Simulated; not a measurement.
# S: a phonon dispersion with imaginary modes

S in the cubic space group Fm3̄m; a = 3.891 Å. Frequencies computed with LDA by density-functional perturbation theory on 4 × 4 × 4 wavevectors (a plane-wave cutoff of 420 eV and 16 × 16 × 16 k-points), at the computed lattice constants.

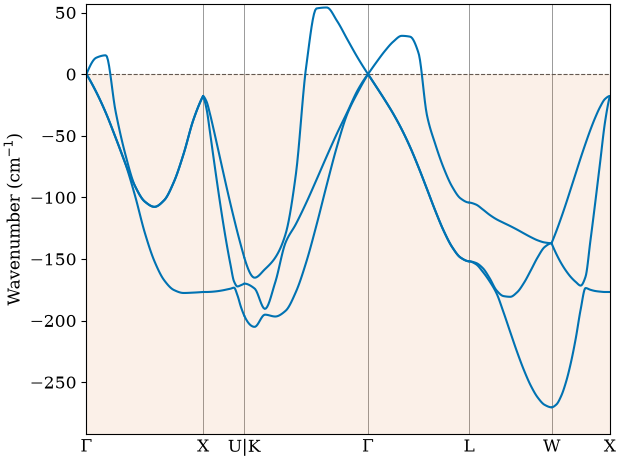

What lies below zero in the plot are imaginary frequencies. Three branches dip below zero; the softest mode has 270i cm⁻¹, at W. In the harmonic approximation the energy therefore falls when the atoms are displaced along that mode, so this structure of S isn't a minimum of the energy with LDA. Interpolated over the whole Brillouin zone, roughly 97 % of the modes are imaginary. Vibrations at finite temperature, which this calculation leaves out, can still hold such a structure together.

Whether S takes this structure at room conditions isn't tested here.

The underlying crystal structure is not the ambient form of S, or its cell was measured under non-ambient conditions.

Run time: 79 s on 2 threads of Intel Xeon Platinum 8259CL at 2.50GHz (Skylake/Cascade Lake), shared host (DFPT phonons, LDA, S, 1 atom, k-mesh 16×16×16, cutoff 420 eV, q-mesh 4×4×4).
